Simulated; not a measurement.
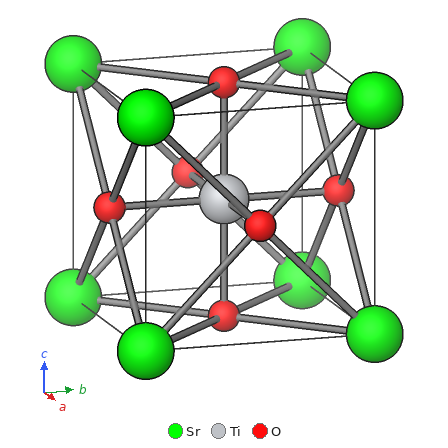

System: SrTiO₃, space group Pm-3m (No. 221). The picture shows the cell.

Starting cell:
```xyz
5
Lattice="3.9069 0.0000 0.0000 0.0000 3.9069 0.0000 0.0000 0.0000 3.9069" Properties=species:S:1:pos:R:3 pbc="T T T"
Sr    0.0000    0.0000    0.0000
Ti    1.9534    1.9534    1.9534
O     1.9534    0.0000    1.9534
O     1.9534    1.9534    0.0000
O     0.0000    1.9534    1.9534
```

Calculation: Born effective charges by linear response at the zone centre, in units of the proton charge, Cartesian axes of the given cell; DFT, r2SCAN, plane waves, PAW. Level: r2SCAN, no spin polarisation.

- periodic directions: 3
- potentials: PAW
- wave cutoff: 500 eV
- k mesh: 6×6×6

What does the calculation give for the mean Born effective charge of each atom? The cases: Sr; Ti; O 1; O 2; O 3.

The largest in size is that of Ti, 7.14 e, and the charges add up to 0.00 e. O 1, O 2 and O 3 are equally anisotropic; for O 1: its diagonal components run from −5.68 to −1.99 e. The Born charge xx, in e, is 2.517 for Sr, 7.138 for Ti, −1.988 for O 1, −1.988 for O 2 and −5.679 for O 3. The Born charge zz, in e, is 2.517 for Sr, 7.138 for Ti, −1.988 for O 1, −5.679 for O 2 and −1.988 for O 3.

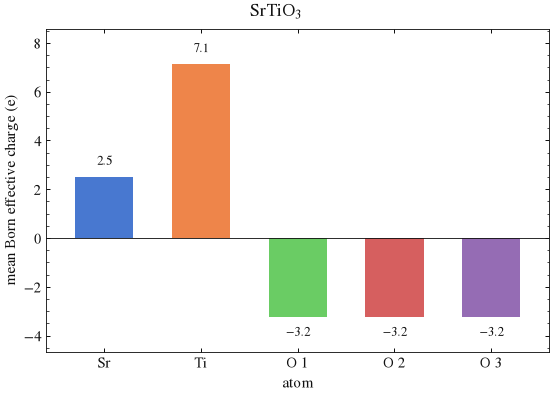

Run time: the run behind this (5 atoms in its input) took 59 s on 4 threads of AMD EPYC (Zen 3), with a peak memory of 0.93 GiB. The command was `dft run input.yaml --threads 4 --pin off --max-ram 6451MiB --backend cpu --events-out ev --progress --plain --runs-dir out`. The host was shared, and the program was a development build.
